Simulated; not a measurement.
# Y_Ga in GaN (F-43m), charge −1, part 2 of 2

How does the lattice of GaN (F-43m) respond to Y_Ga at charge −1, and which states lie at the filling edge? The model is a cell of 54 host atoms with 1 Ga taken out and 1 Y put in.

Plane-wave PAW DFT, r2SCAN; relaxation and single points of a defect supercell at fixed charge in a uniform background.

So far: The starting structure; Geometry, r2SCAN.

## 2. Geometry, r2SCAN (continued)

Level of this step: plane-wave PAW DFT, r2SCAN; relaxation of all atoms of a defect supercell at fixed charge in a uniform background; PAW set soft_1.

Step by step:

```csv
step,energy less that of the first step (eV),largest force component (eV/Å)
1,0.0000,4.5325
2,-3.1529,0.9587
3,-3.5527,0.1106
4,-3.5565,0.0207
5,-3.5566,0.0303
6,-3.5567,0.0024
```

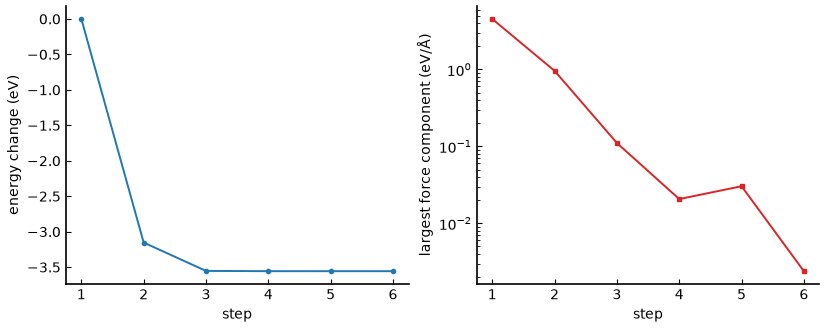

Energy and largest force along the relaxation.

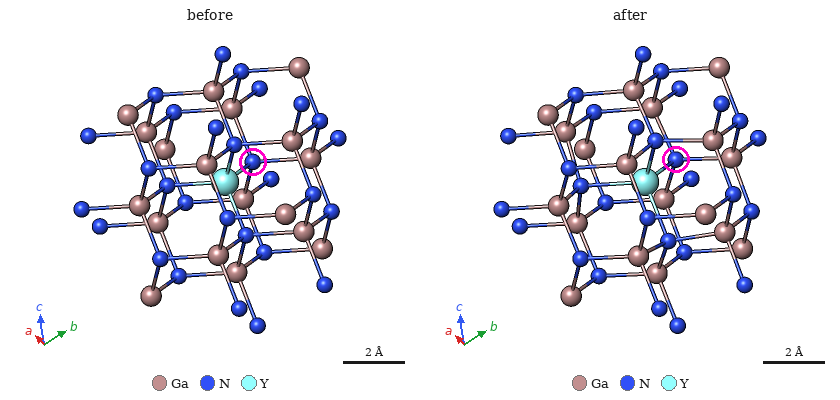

Before and after: the atoms that start within 5 Å of the centre. N18, which moves most, is ringed if it is among them.

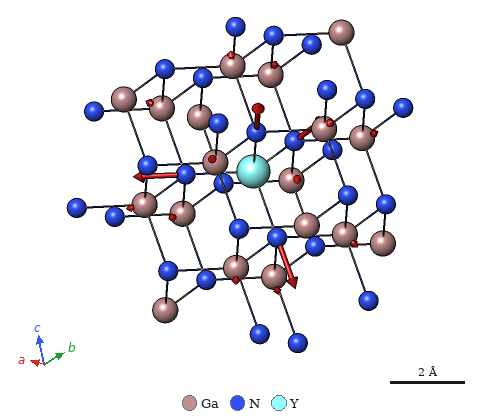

Displacements in the relaxation from the typed sites near the centre, exaggerated, the mean shift taken out; the longest in the cell stands for 0.21 Å.

The atoms that moved most (Å, from the sites as typed, ahead of the random displacement, the mean shift of all atoms taken out):

```csv
atom,dx,dy,dz,length
N18,0.124,-0.123,-0.123,0.214
N30,-0.123,0.124,-0.123,0.214
N34,-0.123,-0.123,0.124,0.213
N36,0.119,0.119,0.119,0.207
Ga29,-0.026,0.007,-0.026,0.038
Ga17,0.007,-0.026,-0.026,0.038
Ga13,0.027,-0.007,-0.026,0.038
Ga25,-0.007,0.027,-0.026,0.038
```

The largest force component ends at 0.0024 eV/Å, within the tolerance of 0.02 eV/Å. The energy fell by 3.56 eV, counted from the randomly displaced start.

Neighbours of Y35 at the end:

```csv
atom,distance (Å)
N30,2.159
N18,2.159
N34,2.159
N36,2.162
Ga17,3.212
Ga29,3.212
Ga33,3.212
Ga25,3.218
Ga13,3.218
Ga5,3.218
Ga21,3.218
Ga47,3.218
Ga51,3.218
Ga31,3.223
Ga53,3.223
Ga23,3.223
```

## 3. Single point

This run also reports how far each state near the gap is spread, and the spin density at the nuclei.

File qm1_M1.point/input.yaml:

```yaml
crystal:
  checkpoint: "../qm1_M1.relax.run"
  host: checkpoint
total_charge: -1
basis:
  ecutwfc: 500
  xc_grid: 2
hamiltonian:
  xc: r2scan
  pseudopotentials: { kind: paw, paw: { folder: soft_1 } }
kpoints:
  mp_grid: { grid: [2, 2, 2], shift: [0.5, 0.5, 0.5] }
magnetization:
  spin_polarized: true
  initial_magnetization: 1
  spin_locking: { lock_magnetization: hard }
scf:
  occupations: { method: fixed }
  max_iter: 100
output:
  forces: true
  eigenvalues: true
  charged_corrections:
    epsilon: 6.0
    static_epsilon: 10.56
    defect_position: [0.333333, 0.666667, 0.666667]
  eigenstates: { localisation: true }
  populations: true
  efg: {}
  band_densities: [{ bands: [v1, v1] }, { bands: [c1, c1] }]
  write_density: true
  write_potential: true
  volumetric_format: npy
checkpoint:
  read: "../qm1_M1.relax.run"
  write: "../qm1_M1.point.run"
  compress: false
  write_wavefunctions: false
  write_every: 100000
```

Started as:

```sh
$ dft run input.yaml --threads 4 --pin off --max-ram 7536MiB --backend cpu --events-out ev --progress --plain --runs-dir out
```

Numbers of over 12 decimals in the logs are rounded to 6 here.

What it wrote:

```text
[...]
crystal.checkpoint: the structure is that of <dir>, a `relax` run, at its step 6: its result, under r2scan at a charge of -1 e; 54 atoms read, 0 with a starting moment; crystal.structure_sha256 for this input is
Y: output.efg is read without spin–orbit coupling, which moves field gradients at and beside such atoms by some per cent and up to a factor of two; PAW files take it under magnetization.noncollinear and magnetization.spin_orbit
[...]
Crystal: 54 atoms, lattice volume = 614.353 Å³
Basis set: ecut = 500 eV, 15593 PW (Γ), exchange–correlation on 144×144×144 points (8 copies of the dense FFT grid, shifted against one another)
Bands: 297, of which v1, the nominal top of the filled ones, is band 243 counted from 1 (242 counted from 0)
Symmetry: 1 space group operations
[...]
k-points: 4 of 8 (time reversal used)
[...]
Stability of the state it starts from, as read at its close in the collinear treatment: not read, because the mixer in use, unlike msr1, does not test its closes by its own steps (another_mixer); its run was given moments
Starting moments: Σ|m| = 1 μB on 54 of 54 sites; this step starts from the density that it was given
[...]
SCF iter   1: F=—  HF=-112818.844361 eV  |F-HF|=—  |Δ(HF+E_count)|=         —  Δρ=4.90e-7 (↑4.70e-7 ↓4.90e-7)  dr2=3.44e-9  dr2_τ=3.86e-11  dr2_m=1.12e-11  M=1.000 μB ∫|m|=1.076 μB  β_m=1.20  ethr=2.25e-12  ⟨swp⟩=3.0  Hψ=5854  notcnv=0
[...]
SCF iter   2: F=-112818.844361 eV  HF=-112818.844361 eV  |F-HF|=1.69e-9  |Δ(HF+E_count)|=   1.34e-9  Δρ=3.62e-7 (↑3.62e-7 ↓3.60e-7)  dr2=2.09e-9  dr2_τ=2.22e-11  dr2_m=5.61e-13  M=1.000 μB ∫|m|=1.076 μB  ethr=1.00e-12  ⟨swp⟩=5.0  Hψ=10156  notcnv=0
SCF 1 converged in 2 iterations: F = -112818.844361 eV  dr2 = 2.09e-9
[...]
this state was not tested for a lower state beside it, because the mixer in use, unlike msr1, does not test its closes by its own steps (another_mixer; see scf.mixing.algorithm and scf.lower_state_search)
SCF converged after 2 iterations
Magnetization: 1.0000 μB (243.0000 up, 242.0000 down)
Absolute magnetization: 1.0377 μB (∫|ρ↑−ρ↓|, with the PAW one-centre terms)
[...]
Per-site moments (μB) at R_I (Å): [(0.00312258, 0.803555), (0.022127, 0.803050), (0.00346078, 0.803577), [... 51 left out ...]
Free energy (F): -112818.844361 eV
[...]
Internal energy: -112818.844361 eV  (E = F + TS)
E sigma→0 (E₀):  -112818.844361 eV
Fermi energy:    13.024484 (↑ 13.484317, ↓ 9.600843) eV
[...]
--- Forces (eV/Å), atoms counted from 1 ---
  atom   1  Ga    -0.00078321    -0.00169998     0.00200635
  atom   2  N      0.00092799     0.00099517    -0.00146594
  [... 15 atoms left out ...]
  atom  18  N     -0.00118763     0.00039857    -0.00152166
  [... 2 atoms left out ...]
  atom  21  Ga     0.00138757    -0.00115007     0.00055975
  [... 1 atom left out ...]
  atom  23  Ga     0.00103163    -0.00126495     0.00049089
  [... 6 atoms left out ...]
  atom  30  N      0.00069719     0.00027088    -0.00232645
  atom  31  Ga    -0.00050375     0.00015195     0.00194152
  [... 2 atoms left out ...]
  atom  34  N      0.00000064     0.00144654    -0.00153006
  atom  35  Y     -0.00031414    -0.00080130     0.00046384
  atom  36  N      0.00039153     0.00068885    -0.00202527
  [... 14 atoms left out ...]
  atom  51  Ga     0.00012535    -0.00015727     0.00021388
  [... 1 atom left out ...]
  atom  53  Ga    -0.00014271     0.00121950     0.00207356
  [... 1 atom left out ...]
  max |Σ_I F_I| component: 3.26e-3 eV/Å
--- PAW observables at the nuclei: V_zz in 10²¹ V/m², potentials from the cell's mean, atoms counted from 1 ---
  [... 34 lines on atoms farther from the defect left out ...]
  atom  18  N  V_zz =    -5.563309   η = 0.0313   by run symmetry: allowed
            electrostatic potential = -518.998871 V   contact ρ = 1412.518058 e/Å³   contact ρ_s (e/Å³): all electrons +0.444159, valence +0.443680
  [... 4 lines on atoms farther from the defect left out ...]
  atom  21  Ga V_zz =    +2.015825   η = 0.9033   by run symmetry: allowed
[...]
atom  23  Ga V_zz =    +1.939407   η = 0.8616   by run symmetry: allowed
[...]
atom  30  N  V_zz =    -5.562866   η = 0.0314   by run symmetry: allowed
[...]
atom  31  Ga V_zz =    +1.929523   η = 0.8712   by run symmetry: allowed
[...]
atom  34  N  V_zz =    -5.562390   η = 0.0314   by run symmetry: allowed
[...]
atom  35  Y  V_zz =    +0.524187   η = 0.0384   by run symmetry: allowed
[...]
atom  36  N  V_zz =    -5.414877   η = 0.0002   by run symmetry: allowed
[...]
atom  51  Ga V_zz =    +2.012001   η = 0.9089   by run symmetry: allowed
[...]
atom  53  Ga V_zz =    +1.934793   η = 0.8643   by run symmetry: allowed
[...]
--- Charged-cell corrections in eV (Makov–Payne, q = -1.000 e, ε = 6.000 of the electrons, 10.560 with the ions) ---
[...]
E_corr1          = +0.407697  (monopole, q²α_M/2εL)
  F Makov-Payne    = n/a  (the rows are of the electrons' constant alone; dft place-levels tells what screens the charge)
[...]
--- Band table (eV; the first three rows and the last of 8) ---
[...]
[... further k-points left out ...]
--- Löwdin populations: 54 sites ---
  site symbol       q [e]    m [muB]
     0     Ga     12.1917     0.0177
     1      N      5.8184     0.0266
  [... 15 atoms left out ...]
    17      N      5.8168     0.0190
  [... 2 atoms left out ...]
    20     Ga     12.2012     0.0149
  [... 1 atom left out ...]
    22     Ga     12.1997     0.0133
  [... 6 atoms left out ...]
    29      N      5.8168     0.0190
    30     Ga     12.1997     0.0133
  [... 2 atoms left out ...]
    33      N      5.8168     0.0190
    34      Y     10.0414     0.0328
    35      N      5.8178     0.0188
  [... 14 atoms left out ...]
    50     Ga     12.2012     0.0149
  [... 1 atom left out ...]
    52     Ga     12.1997     0.0133
  [... 1 atom left out ...]
  spilling = 0.001747 (of n_electrons = 485.000000)
--- Band densities, each state counted as filled ---
  window                                       electrons  max residual (eV)  cut levels
  bands: [v1, v1]                    1.000000 + 1.000000             6.2e-6           0
  bands: [c1, c1]                    1.000000 + 1.000000             9.6e-6           0
```

The job ended after 2.3 min (4 threads of Arm Neoverse V1, shared host; peak memory 4.8 GiB).

From eigenstates.tsv, first k-point; energies on the run's zero. The participation number counts the atoms that a state is spread over, of 54; bands count from 0.

```csv
spin,band,energy (eV),occupation,participation,largest share on,share
down,236,9.036,1.00,27.1,N12,0.08
down,237,9.215,1.00,6.8,N36,0.35
down,238,9.302,1.00,16.8,N34,0.17
down,239,9.303,1.00,16.8,N18,0.17
down,240,9.601,1.00,35.3,N24,0.04
down,241,9.601,1.00,35.3,N32,0.04
down,242,12.565,0.00,52.5,N4,0.02
down,243,14.058,0.00,42.8,Y35,0.07
down,244,14.243,0.00,43.7,Y35,0.07
down,245,14.244,0.00,43.7,Y35,0.07
down,246,14.369,0.00,50.2,N10,0.03
up,237,9.188,1.00,6.7,N36,0.35
up,238,9.270,1.00,16.8,N34,0.17
up,239,9.270,1.00,16.8,N18,0.17
up,240,9.564,1.00,35.2,N24,0.04
up,241,9.564,1.00,35.2,N32,0.04
up,242,12.487,1.00,52.5,N4,0.02
up,243,13.972,0.00,42.0,Y35,0.07
up,244,14.173,0.00,42.6,Y35,0.07
up,245,14.174,0.00,42.6,Y35,0.07
up,246,14.298,0.00,50.2,N10,0.03
up,247,14.677,0.00,44.2,Y35,0.06
```

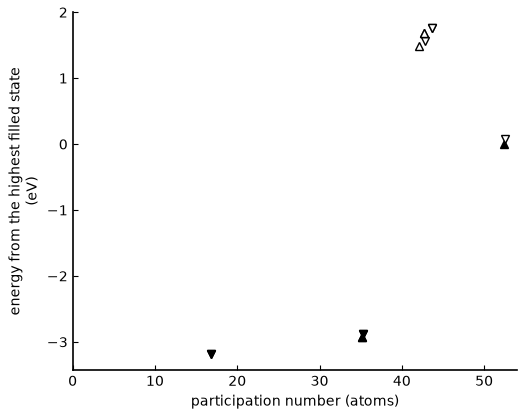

States next to the filling edge at the first k-point: energy against spread. Filled marks are occupied, open marks empty; triangles up and down are the spins.

Löwdin populations of the atoms near the centre, and their excess over far atoms of the same element, which can also hold differences between inequivalent host sites (the log counts sites from 0):

```csv
atom,distance from the centre (Å),electrons,excess
Y35,0.01,10.041,-
N36,2.15,5.818,-0.001
N34,2.16,5.817,-0.002
N30,2.16,5.817,-0.002
N18,2.16,5.817,-0.002
Ga23,3.21,12.200,0.013
Ga53,3.21,12.200,0.013
Ga21,3.22,12.201,0.015
```

The atoms' spheres hold 0.55 of the 1 μB, none over 0.03 μB.

Isotropic hyperfine couplings from the contact spin densities (Fermi contact term with core polarisation, no dipolar part), the largest:

```csv
atom,isotope,distance from the centre (Å),contact spin density (e/Å³),A (MHz)
Ga9,69Ga,5.51,1.27,201.7
Ga11,69Ga,5.51,1.12,179.0
Ga15,69Ga,5.51,1.12,179.0
Ga27,69Ga,5.51,1.12,178.9
Ga45,69Ga,4.50,1.03,164.6
Ga3,69Ga,4.50,1.03,164.6
Ga7,69Ga,4.50,1.03,164.6
Ga1,69Ga,4.50,0.913,145.5
Ga43,69Ga,4.50,0.913,145.5
Ga39,69Ga,4.50,0.913,145.5
```

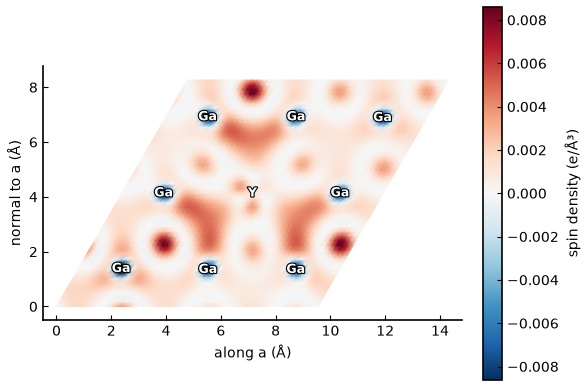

Spin density in the ac plane at fractional y = 0.667, through the centre, with atoms of Ga and Y within 0.45 Å of it.

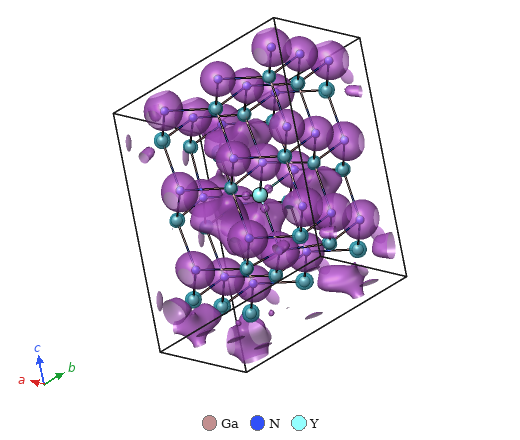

Surfaces of spin density = ±0.0038 e/Å³, which hold about 50 % of the integral of its size. The two colours are the two signs.

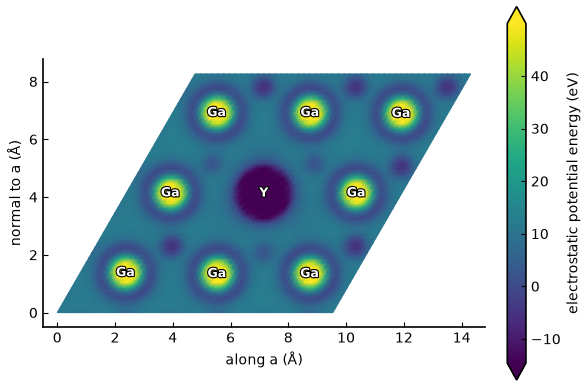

Electrostatic potential energy in the ac plane at fractional y = 0.667, through the centre, with atoms of Ga and Y within 0.45 Å of it. With pseudopotentials it is smooth inside the atoms' cores, unlike the true potential.

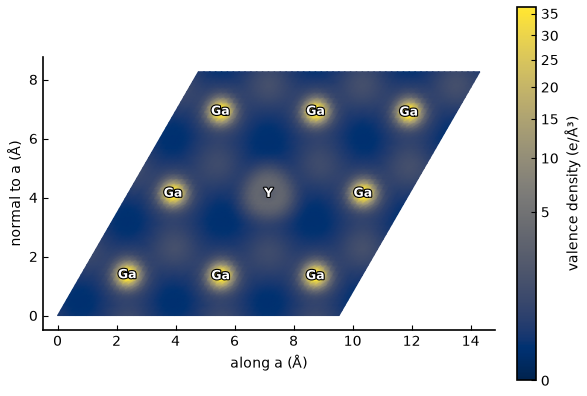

Valence density in the ac plane at fractional y = 0.667, through the centre, with atoms of Ga and Y within 0.45 Å of it. It is the smooth field of the valence electrons, not physical close to the nuclei. The colour scale is stretched toward low values.

From the caveats of place-levels on the r2SCAN run of this state at a 2×2×2 shifted mesh, each cut to its opening words:

- charge −1 (1 μB): it parts from the run at its places by a charge that spreads by about 2.7 Å along one vector (1.3 Å or more is wide), by its potential at epsilon 6, taken for [...]
- charge −1 (1 μB): a band-filling correction moves a carrier to the host's band edge, which changes its energy by -1.505 eV
- charge −1 (1 μB): its alignment with the host at atomic sites is doubtful: the mean over the far sites moves by +0.0628 eV from their farther parts to their nearer, more than [...]
- charge −1 (1 μB): flagged: stability check not made

## 4. Outcome

| Item | Value |
| --- | --- |
| charge | −1 |
| total moment | 1.00 μB, locked in the input |
| energy gained in the first finished relaxation of this state as set up | 3.56 eV, from the randomly displaced start |
| largest displacement from the ideal sites | 0.21 Å |
| neighbours of Y35 | N 2.16, N 2.16, N 2.16, N 2.16, Ga 3.21, Ga 3.21, Ga 3.21, Ga 3.22, Ga 3.22, Ga 3.22, Ga 3.22, Ga 3.22, Ga 3.22, Ga 3.22 Å |
| move of Y35 off its site | 0.01 Å |
| states at the filling edge | highest filled above lowest empty |

**Reading.** At charge −1 the cell relaxes by 3.56 eV from its start (a figure that depends in part on that start) in its first finished relaxation; after the last one (r2SCAN) atoms stand up to 0.21 Å from the ideal sites. place-levels (r2SCAN) holds charge −1 at 1 μB, and puts (0/−1) at 2.20 eV (with band filling) above the valence top, with a gap of 2.17 eV. The energy fell by 3.557 eV from the randomly displaced start; against the sites as typed, N18 ends farthest off, by 0.21 Å, once the mean shift is taken out. Against a neutral run at the same places, place-levels reads the difference in charge as wide (2.71 Å where it is widest against the cell, wide from 1.35 Å); the carrier so read can be that of either run. Under r2SCAN at a 2×2×2 shifted mesh, the highest filled level lies above the lowest empty one, over k-points or spin channels, which fixed occupations don't describe. Under r2SCAN at a 2×2×2 shifted mesh, the place-levels run that reads this state adds a band-filling term of -1.51 eV, which it does where it finds carriers beyond a band edge of the host. Under r2SCAN the spin or a carrier reads as spread out; as far as it is, those hyperfine couplings shrink as the cell grows and aren't those of a centre alone. Limits: r2SCAN makes the gap too small and tends to spread out bound carriers.

[Logs are printed without paths, hosts, clocks, repeated set-up lines and the standing remarks that a program may print on its own settings, such as how far it seeks lower states.]

[Hosts, paths, dates, database ids (printed as entryN), source tags and the programs' standing remarks are cut or masked in the printed files.]

[A defect's name tells the site on which it was built; relaxed atoms can leave that site.]

[For some hosts the program warned that the k-mesh of the response run may be too coarse for force constants and the static dielectric constant; such warnings are not shown here.]
